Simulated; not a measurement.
# Yb: valence-band photoemission, part 3 of 4

Aim: the valence spectrum of Yb from He I to hard X-rays, and which orbitals make each feature.

DFT, PBE, plane-wave PAW, default files, scalar-relativistic (the session's first sound run).

So far. Step 3 (With spin–orbit coupling): The starting moments have collapsed: the run ends non-magnetic. Step 4 (With a Hubbard U): The starting moments have collapsed: the run ends non-magnetic.

## Step 5: With LDA

This step: DFT, LDA, plane-wave PAW, default files, scalar-relativistic.

The run is repeated with LDA on the same cell, to see how much the levels hang on the functional.

input.yaml reads:

```yaml
crystal:
  lattice:
    - [0.0, 2.7431, 2.7431]
    - [2.7431, 0.0, 2.7431]
    - [2.7431, 2.7431, 0.0]
  atoms:
    - { symbol: Yb, position: [0.0, 0.0, 0.0], spin: 1.0 }
magnetization:
  spin_polarized: true
kpoints:
  mp_grid: { grid: [14, 14, 14] }
  band_path:
    path:
      - [[0.0, 0.0, 0.0], [0.5, 0.0, 0.5], [0.625, 0.25, 0.625]]
      - [[0.375, 0.375, 0.75], [0.0, 0.0, 0.0], [0.5, 0.5, 0.5], [0.5, 0.25, 0.75], [0.5, 0.0, 0.5]]
    npoints: 15
scf:
  occupations: { method: fermi_dirac, width: 0.05 }
  n_extra_bands: 8
hamiltonian:
  xc: lda
  pseudopotentials: { kind: paw }
output:
  forces: true
  stress: true
  dos:
    projected: true
    de: 0.05
    e_range: [-36, 12]
    nscf_kmesh: { grid: [22, 22, 22] }
  fatbands: true
```

Command:

```bash
$ dft run input.yaml --threads 2 --pin off --max-ram 4096MiB --backend cpu --events-out ev --progress --plain --runs-dir out
```

Numbers of over 12 decimals in the logs are rounded to 6 here.

Log:

```text
[...]
Crystal: 1 atoms, lattice volume = 41.281 Å³
Basis set: ecut = 420 eV, 869 PW (Γ)
Bands: 20, of which v1, the nominal top of the filled ones, is band 12 counted from 1 (11 counted from 0)
Symmetry: 48 space group operations
[...]
k-points: 104 of 2744
[...]
Starting moments: Σ|m| = 1 μB on 1 of 1 site
[...]
SCF iter  14: F=-13560.483962 eV  HF=-13560.483962 eV  |F-HF|=7.52e-9  |Δ(HF+E_count)|=  8.59e-10  Δρ=2.23e-6 (↑2.06e-6 ↓2.23e-6)  dr2=6.62e-9  dr2_m=3.91e-12  M=0.000 μB ∫|m|=0.000 μB  ethr=1.45e-12  ⟨swp⟩=1.5  Hψ=12075  notcnv=0
SCF 1 converged in 14 iterations: F = -13560.483962 eV  dr2 = 6.62e-9
[...]
SCF converged after 14 iterations
Magnetization: 0.0000 μB (12.0000 up, 12.0000 down)
Absolute magnetization: 0.0000 μB (∫|ρ↑−ρ↓|, with the PAW one-centre terms)
[...]
Per-site moments (μB) at R_I (Å): [(1.2770480624412102e-6, 1.600223)]
Free energy (F): -13560.483962 eV
[...]
Internal energy: -13560.471244 eV  (E = F + TS)
E sigma→0 (E₀):  -13560.477603 eV
Entropy (-TS):   -0.012718 eV (-12.718 meV/atom)
Fermi energy:    8.798793 eV
[...]
--- Stress (GPa, compression-positive) ---
       -4.457536       0.000000      -0.000000
       -0.000000      -4.457536       0.000000
        0.000000       0.000000      -4.457536
  P = ⅓ Tr σ = -4.4575 GPa (-44.575 kbar)
--- Band table (eV; the first three rows and the last of 208) ---
  k-point 0 ↑: bands = [... 8 lower, 8.3901, 8.4691, 8.4691, 8.4691, 11.4203, 11.4203, 11.4203, 13.2442, ... 4 higher]
  k-point 1 ↑: bands = [... 8 lower, 8.3924, 8.4640, 8.4640, 8.4693, 11.2799, 11.4733, 11.4733, 13.1827, ... 4 higher]
  k-point 2 ↑: bands = [... 8 lower, 8.3986, 8.4507, 8.4507, 8.4697, 10.9224, 11.5938, 11.5938, 13.0707, ... 4 higher]
  k-point 103 ↓: bands = [... 8 lower, 8.4020, 8.4134, 8.4282, 8.7917, 9.3795, 9.6178, 11.2171, 14.7766, ... 4 higher]
```

Run time: 17 s. Hardware: 2 threads of Arm Neoverse V2, shared host; peak memory 0.46 GiB; 33 s of CPU time.

This step gave:

* free energy: -13560.4840 eV
* energy at zero smearing: -13560.4776 eV
* smearing term TS: 0.01272 eV
* Fermi energy: 8.799 eV
* pressure: -4.458 GPa
* share of occupied states in no projected shell: 0.0015 of the occupied states in the window
* DOS at the Fermi level: 0.7145 states/eV/cell

Electronic bands along the path, in eV, zero at the Fermi level; # counts the bands kept:

| point | up #6 | up #7 | up #8 | up #9 | down #6 | down #7 | down #8 | down #9 |
| --- | --- | --- | --- | --- | --- | --- | --- | --- |
| Γ | -0.33 | -0.33 | -0.33 | 2.62 | -0.33 | -0.33 | -0.33 | 2.62 |
| X | -0.37 | -0.36 | -0.36 | 0.23 | -0.37 | -0.36 | -0.36 | 0.23 |
| U | -0.37 | -0.35 | -0.13 | 0.10 | -0.37 | -0.35 | -0.13 | 0.10 |
| jump to K | -0.37 | -0.35 | -0.13 | 0.10 | -0.37 | -0.35 | -0.13 | 0.10 |
| Γ | -0.33 | -0.33 | -0.33 | 2.62 | -0.33 | -0.33 | -0.33 | 2.62 |
| L | -0.35 | -0.35 | -0.33 | 0.18 | -0.35 | -0.35 | -0.33 | 0.18 |
| W | -0.39 | -0.37 | 0.06 | 0.69 | -0.39 | -0.37 | 0.06 | 0.69 |
| X | -0.37 | -0.36 | -0.36 | 0.23 | -0.37 | -0.36 | -0.36 | 0.23 |

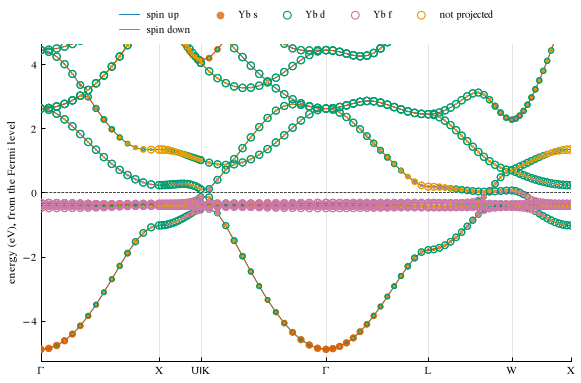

Electronic bands along the path; the two colours are the two spins; dots are coloured as in the legend, and their area grows with the weight.

The DOS has structure finer than the step of the table below, so its rows give means over 2 eV, whole bins alone (the curve runs from -25.7 to 6.12 eV). Peaks (eV: height): total -24.1: 37.4, -0.4: 111; Yb 4f -0.4: 110; Yb 5d 0.3: 2.19, 2.8: 2.09, 3.2: 2.14, 5.9: 2.54; Yb 6s -1.8: 0.217, 1.3: 0.166, 4.8: 0.545, 5.9: 1.07; Yb 6p* 0.2: 0.278, 1.2: 0.275, 4.9: 0.504, 5.9: 0.318.

* holds the states left over by the projection beside any projected weight of its own. DOS against E, zero at the Fermi level; means over each step; values in states/eV/cell:

| E (eV) | total | Yb 4f | Yb 5d | Yb 6s | Yb 6p* | Yb 5p |
| --- | --- | --- | --- | --- | --- | --- |
| -24 | 3.00 | 1.7e-4 | 0.0266 | 0.00469 | 0 | 2.97 |
| -22 | 0 | 0 | 0 | 0 | 0 | 0 |
| -20 | 0 | 0 | 0 | 0 | 0 | 0 |
| -18 | 0 | 0 | 0 | 0 | 0 | 0 |
| -16 | 0 | 0 | 0 | 0 | 0 | 0 |
| -14 | 0 | 0 | 0 | 0 | 0 | 0 |
| -12 | 0 | 0 | 0 | 0 | 0 | 0 |
| -10 | 0 | 0 | 0 | 0 | 0 | 0 |
| -8 | 0 | 0 | 0 | 0 | 0 | 0 |
| -6 | 0 | 0 | 0 | 0 | 0 | 0 |
| -4 | 0.178 | 0 | 0.0438 | 0.132 | 0.00264 | 0 |
| -2 | 0.552 | 0.00897 | 0.336 | 0.192 | 0.0151 | 0 |
| 0 | 8.17 | 6.97 | 1.06 | 0.0612 | 0.0775 | 0 |
| 2 | 1.39 | 0.0156 | 1.25 | 0.0690 | 0.0583 | 0 |
| 4 | 1.54 | 0.00349 | 1.24 | 0.166 | 0.133 | 0 |

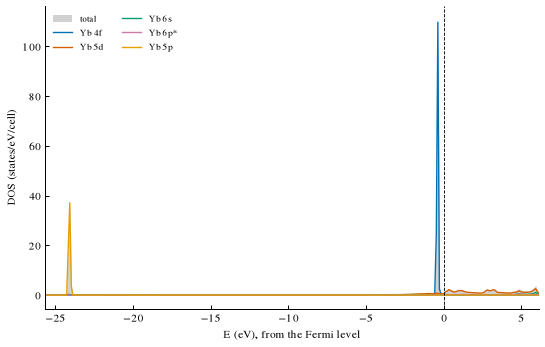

DOS against E.

This run's widths, added to any smearing of the DOS itself: Gaussian 0.35 eV, Lorentzian 0.05 eV plus 0.03 an eV of depth. Intensity against binding energy, zero at the Fermi level; values in % of the maximum within 13 eV:

| binding energy (eV) | 21.2 eV | 150 eV | 1486.7 eV | 8047.8 eV |
| --- | --- | --- | --- | --- |
| 0.0 | 17.1 | 10.4 | 10.5 | 10.9 |
| 2.5 | 7.16 | 0.116 | 0.183 | 1.27 |
| 5.0 | 0.136 | 0.0223 | 0.0271 | 0.175 |
| 7.5 | 0.0293 | 0.00940 | 0.0127 | 0.105 |
| 10.0 | 0.0141 | 0.00553 | 0.00991 | 0.134 |
| 12.5 | - | 0.00403 | 0.0104 | 0.192 |
| 15.0 | - | 0.00368 | 0.0140 | 0.308 |
| 17.5 | - | 0.00452 | 0.0241 | 0.581 |
| 20.0 | - | 0.00888 | 0.0596 | 1.50 |
| 22.5 | - | 0.0505 | 0.377 | 9.65 |
| 25.0 | - | 0.146 | 1.10 | 28.1 |

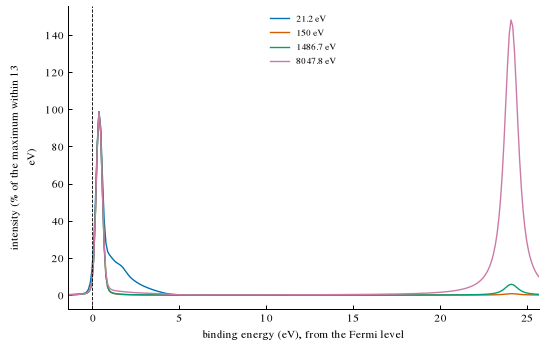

Intensity against binding energy.

Maxima picked by a test of local sharpness, so broad peaks and shoulders can be missing; peaks within 0.45 eV of a curve's cut are left out. Valence peaks, by row:

| photon energy (eV) | binding energy (eV) | height (% of the maximum within 13 eV) | main shell | its share (%) |
| --- | --- | --- | --- | --- |
| 21.2 | 0.4 | 100 | Yb 4f | 78.46 |
| 150 | 0.4 | 100 | Yb 4f | 99.99 |
| 1487 | 24.1 | 5.792 | Yb 5p | 99.78 |
| 1487 | 0.4 | 100 | Yb 4f | 99.82 |
| 8048 | 24.1 | 148.7 | Yb 5p | 99.93 |
| 8048 | 0.4 | 100 | Yb 4f | 98.42 |

Spectra as before, but with a recipe of its own (widths, and in some runs the light), which changes peak heights and what is resolved: Gaussian 0.35 eV, Lorentzian 0.05 eV plus 0.03 times the binding energy, unpolarised light, analyser at 90°, Fermi edge at 20 K; some photon energies differ too.

The two runs compared:

| quantity | this run | base run | difference |
| --- | --- | --- | --- |
| DOS at the Fermi level (states/eV/cell) | 0.7145 | 0.8685 | -0.154 |

No moment survives the cycle: this start ends non-magnetic.

## Step 6: With RPBE

This step: DFT, RPBE, plane-wave PAW, default files, scalar-relativistic.

The run is repeated with RPBE on the same cell, to see how much the levels hang on the functional.

input.yaml: that of step 5 with these lines changed.

```diff
@@ -20,3 +20,3 @@
 hamiltonian:
-  xc: lda
+  xc: rpbe
   pseudopotentials: { kind: paw }
```

Log:

```text
[...]
Crystal: 1 atoms, lattice volume = 41.281 Å³
Basis set: ecut = 420 eV, 869 PW (Γ), exchange–correlation on 54×54×54 points (8 copies of the dense FFT grid, shifted against one another)
Bands: 20, of which v1, the nominal top of the filled ones, is band 12 counted from 1 (11 counted from 0)
Symmetry: 48 space group operations
[...]
k-points: 104 of 2744
[...]
Starting moments: Σ|m| = 1 μB on 1 of 1 site
[...]
SCF iter  15: F=-13807.194138 eV  HF=-13807.194138 eV  |F-HF|=1.53e-9  |Δ(HF+E_count)|=  2.36e-10  Δρ=1.08e-6 (↑1.08e-6 ↓8.77e-7)  dr2=1.37e-9  dr2_m=1.55e-11  M=0.000 μB ∫|m|=0.000 μB  ethr=5.17e-11  ⟨swp⟩=3.0  Hψ=14417  notcnv=0
SCF 1 converged in 15 iterations: F = -13807.194138 eV  dr2 = 1.37e-9
[...]
SCF converged after 15 iterations
Magnetization: 0.0000 μB (12.0000 up, 12.0000 down)
Absolute magnetization: 0.0001 μB (∫|ρ↑−ρ↓|, with the PAW one-centre terms)
[...]
Per-site moments (μB) at R_I (Å): [(1.2897790146956941e-5, 1.600223)]
Free energy (F): -13807.194138 eV
[...]
Internal energy: -13807.178625 eV  (E = F + TS)
E sigma→0 (E₀):  -13807.186382 eV
Entropy (-TS):   -0.015513 eV (-15.513 meV/atom)
Fermi energy:    9.173548 eV
[...]
--- Stress (GPa, compression-positive) ---
       -0.952984       0.000000       0.000000
       -0.000000      -0.952984      -0.000000
        0.000000       0.000000      -0.952984
  P = ⅓ Tr σ = -0.9530 GPa (-9.530 kbar)
--- Band table (eV; the first three rows and the last of 208) ---
  k-point 0 ↑: bands = [... 8 lower, 8.7955, 8.8662, 8.8662, 8.8662, 11.9810, 11.9810, 11.9810, 13.8418, ... 4 higher]
  k-point 1 ↑: bands = [... 8 lower, 8.7977, 8.8613, 8.8613, 8.8664, 11.8280, 12.0337, 12.0337, 13.7756, ... 4 higher]
  k-point 2 ↑: bands = [... 8 lower, 8.8039, 8.8486, 8.8486, 8.8668, 11.4409, 12.1526, 12.1526, 13.6540, ... 4 higher]
  k-point 103 ↓: bands = [... 8 lower, 8.8052, 8.8179, 8.8385, 9.1824, 9.7983, 10.0029, 11.7837, 15.4500, ... 4 higher]
```

Wall time 18 s (2 threads); peak memory 0.47 GiB.

Numbers from this step:

```
free energy                                    : -13807.1941 eV
energy at zero smearing                        : -13807.1864 eV
smearing term TS                               : 0.01551 eV
Fermi energy                                   : 9.174 eV
pressure                                       : -0.9530 GPa
share of occupied states in no projected shell : 0.002 of the occupied states in the window
DOS at the Fermi level                         : 0.9551 states/eV/cell
```

The electronic bands at the labelled points (eV, zero at the Fermi level; # counts the bands kept):

| point | up #6 | up #7 | up #8 | up #9 | down #6 | down #7 | down #8 | down #9 |
| --- | --- | --- | --- | --- | --- | --- | --- | --- |
| Γ | -0.30 | -0.30 | -0.30 | 2.81 | -0.30 | -0.30 | -0.30 | 2.81 |
| X | -0.33 | -0.32 | -0.32 | 0.33 | -0.33 | -0.32 | -0.32 | 0.33 |
| U | -0.33 | -0.32 | -0.11 | 0.17 | -0.33 | -0.32 | -0.11 | 0.17 |
| jump to K | -0.33 | -0.32 | -0.11 | 0.17 | -0.33 | -0.32 | -0.11 | 0.17 |
| Γ | -0.30 | -0.30 | -0.30 | 2.81 | -0.30 | -0.30 | -0.30 | 2.81 |
| L | -0.31 | -0.31 | -0.30 | 0.10 | -0.31 | -0.31 | -0.30 | 0.10 |
| W | -0.36 | -0.33 | 0.08 | 0.73 | -0.36 | -0.33 | 0.08 | 0.73 |
| X | -0.33 | -0.32 | -0.32 | 0.33 | -0.33 | -0.32 | -0.32 | 0.33 |

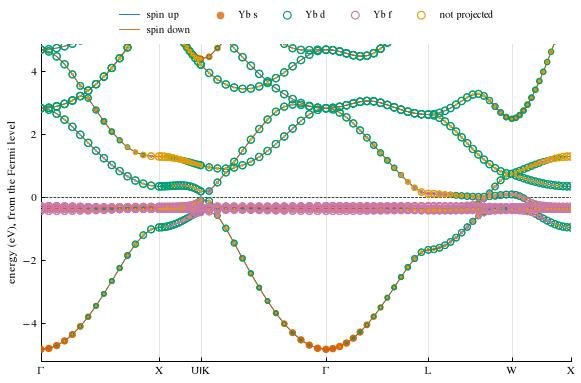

Electronic bands along the path; the two colours are the two spins; dots are coloured as in the legend, and their area grows with the weight.

Maxima picked by a test of local sharpness, so broad peaks and shoulders can be missing; peaks within 0.45 eV of a curve's cut are left out. Valence peaks, by row:

| photon energy (eV) | binding energy (eV) | height (% of the maximum within 13 eV) | main shell | its share (%) |
| --- | --- | --- | --- | --- |
| 21.2 | 0.35 | 100 | Yb 4f | 78.53 |
| 60 | 24.15 | 10.24 | Yb 5p | 99.7 |
| 60 | 0.35 | 100 | Yb 4f | 99.48 |
| 100 | 0.35 | 100 | Yb 4f | 99.95 |
| 1487 | 0.35 | 100 | Yb 4f | 99.87 |
| 9252 | 24.15 | 117.6 | Yb 5p | 99.93 |
| 9252 | 0.35 | 100 | Yb 4f | 98.68 |

Spectra as before, but with a recipe of its own (widths, and in some runs the light), which changes peak heights and what is resolved: Gaussian 0.2 eV, Lorentzian 0.05 eV plus 0.03 times the binding energy, unpolarised light, analyser at 54.7°, Fermi edge at 300 K; some photon energies differ too.

Side by side:

| quantity | this run | base run | difference |
| --- | --- | --- | --- |
| DOS at the Fermi level (states/eV/cell) | 0.9551 | 0.8685 | 0.0866 |

## Step 7: A coarser DOS mesh

This step: DFT, PBE, plane-wave PAW, default files, scalar-relativistic.

A coarser mesh is cheaper; this run shows what it does to the DOS.

input.yaml, the sections that differ from step 6:

```yaml
kpoints:
  mp_grid: { grid: [14, 14, 14] }
hamiltonian:
  xc: pbe
  pseudopotentials: { kind: paw }
output:
  forces: true
  stress: true
  dos:
    projected: true
    de: 0.05
    e_range: [-36, 12]
    nscf_kmesh: { grid: [8, 8, 8] }
# crystal, magnetization, scf: as in step 6
```

Log:

```text
[...]
Crystal: 1 atoms, lattice volume = 41.281 Å³
Basis set: ecut = 420 eV, 869 PW (Γ), exchange–correlation on 54×54×54 points (8 copies of the dense FFT grid, shifted against one another)
Bands: 20, of which v1, the nominal top of the filled ones, is band 12 counted from 1 (11 counted from 0)
Symmetry: 48 space group operations
[...]
k-points: 104 of 2744
[...]
Starting moments: Σ|m| = 1 μB on 1 of 1 site
[...]
SCF iter  14: F=-13794.987818 eV  HF=-13794.987818 eV  |F-HF|=2.14e-8  |Δ(HF+E_count)|=   6.92e-9  Δρ=3.19e-6 (↑3.08e-6 ↓3.19e-6)  dr2=1.40e-8  dr2_m=1.15e-11  M=0.000 μB ∫|m|=0.000 μB  ethr=1.02e-11  ⟨swp⟩=7.6  Hψ=20892  notcnv=0
SCF 1 converged in 14 iterations: F = -13794.987818 eV  dr2 = 1.40e-8
[...]
SCF converged after 14 iterations
Magnetization: 0.0000 μB (12.0000 up, 12.0000 down)
Absolute magnetization: 0.0000 μB (∫|ρ↑−ρ↓|, with the PAW one-centre terms)
[...]
Per-site moments (μB) at R_I (Å): [(8.33966106656076e-6, 1.600223)]
Free energy (F): -13794.987818 eV
[...]
Internal energy: -13794.972694 eV  (E = F + TS)
E sigma→0 (E₀):  -13794.980256 eV
Entropy (-TS):   -0.015124 eV (-15.124 meV/atom)
Fermi energy:    9.062416 eV
[...]
--- Stress (GPa, compression-positive) ---
       -2.148768       0.000000       0.000000
        0.000000      -2.148768      -0.000000
       -0.000000       0.000000      -2.148768
  P = ⅓ Tr σ = -2.1488 GPa (-21.488 kbar)
--- Band table (eV; the first three rows and the last of 208) ---
  k-point 0 ↑: bands = [... 8 lower, 8.6808, 8.7527, 8.7527, 8.7527, 11.8053, 11.8053, 11.8053, 13.6566, ... 4 higher]
  k-point 1 ↑: bands = [... 8 lower, 8.6830, 8.7477, 8.7477, 8.7528, 11.6565, 11.8582, 11.8582, 13.5919, ... 4 higher]
  k-point 2 ↑: bands = [... 8 lower, 8.6892, 8.7347, 8.7347, 8.7532, 11.2790, 11.9778, 11.9778, 13.4733, ... 4 higher]
  k-point 103 ↓: bands = [... 8 lower, 8.6908, 8.7032, 8.7233, 9.0649, 9.6689, 9.8847, 11.6024, 15.2369, ... 4 higher]
```

Elapsed: 9 s, on 2 threads; peak memory 0.41 GiB.

Numbers from this step:

```
free energy                                    : -13794.9878 eV
energy at zero smearing                        : -13794.9803 eV
smearing term TS                               : 0.01512 eV
Fermi energy                                   : 9.062 eV
pressure                                       : -2.149 GPa
share of occupied states in no projected shell : 0.0018 of the occupied states in the window
DOS at the Fermi level                         : 0.1173 states/eV/cell
```

The DOS has structure finer than the step of the table below, so its rows give means over 2.5 eV, whole bins alone (the curve runs from -25.7 to 6.12 eV). Peaks (eV: height): total -24.07: 39.1, -0.38: 105; Yb 4f -0.38: 103; Yb 5d 0.42: 2.41, 1.12: 1.85, 3.33: 2.75, 6.03: 2.26; Yb 6s -1.68: 0.240, 3.23: 0.177, 5.12: 0.757, 6.03: 0.703; Yb 6p* -0.38: 0.146, 0.23: 0.303, 1.23: 0.339, 5.03: 0.562.

* holds the states left over by the projection beside any projected weight of its own. Table of DOS by E, zero at the Fermi level; means over each step; values in states/eV/cell:

| E (eV) | total | Yb 4f | Yb 5d | Yb 6s | Yb 6p* | Yb 5p |
| --- | --- | --- | --- | --- | --- | --- |
| -7.5 | 0 | 0 | 0 | 0 | 0 | 0 |
| -5.0 | 0.0535 | 0 | 0.00775 | 0.0452 | 5.4e-4 | 0 |
| -2.5 | 0.451 | 0.00627 | 0.239 | 0.193 | 0.0122 | 0 |
| 0.0 | 6.78 | 5.58 | 1.04 | 0.0744 | 0.0873 | 0 |
| 2.5 | 1.38 | 0.00998 | 1.25 | 0.0704 | 0.0516 | 0 |

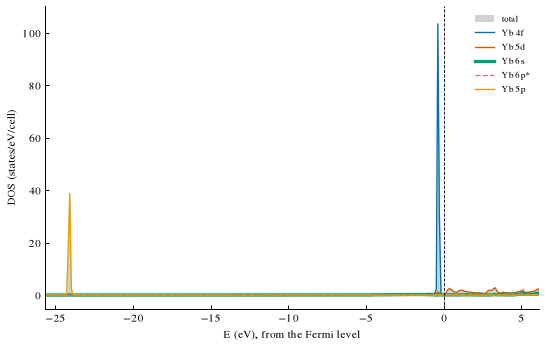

DOS, plotted against E.

Maxima picked by a test of local sharpness, so broad peaks and shoulders can be missing; peaks within 0.45 eV of a curve's cut are left out. Valence peaks, by row:

| photon energy (eV) | binding energy (eV) | height (% of the maximum within 13 eV) | main shell | its share (%) |
| --- | --- | --- | --- | --- |
| 21.2 | 0.35 | 100 | Yb 4f | 74.63 |
| 150 | 0.35 | 100 | Yb 4f | 99.99 |
| 1487 | 24.1 | 15.19 | Yb 5p | 99.77 |
| 1487 | 0.35 | 100 | Yb 4f | 99.84 |
| 5415 | 24.1 | 167.7 | Yb 5p | 99.9 |
| 5415 | 0.35 | 100 | Yb 4f | 99.16 |
| 8048 | 24.1 | 362.4 | Yb 5p | 99.92 |
| 8048 | 0.35 | 100 | Yb 4f | 98.64 |

Spectra as before, but with a recipe of its own (widths, and in some runs the light), which changes peak heights and what is resolved: Gaussian 0.15 eV, Lorentzian 0.2 eV plus 0 times the binding energy, linear light, analyser at 54.7°, Fermi edge at 77 K; some photon energies differ too.

Side by side:

| quantity | this run | base run | difference |
| --- | --- | --- | --- |
| DOS at the Fermi level (states/eV/cell) | 0.1173 | 0.8685 | -0.751 |

[end of part 3 of 4]

[Logs are printed without paths, hosts, clocks, repeated set-up lines and the standing remarks that a program may print on its own settings, such as how far it seeks lower states.]

[Hosts, paths, dates, database ids (printed as entryN), source tags and the programs' standing remarks are cut or masked in the printed files.]

[Maps of the electrostatic potential energy from the program leave out the sawtooth potential of an applied field or a dipole correction, so their vacuum need not be flat; work functions include it.]

[Peak lists hold at most the 14 tallest peaks of each spectrum; further lines can be left out.]
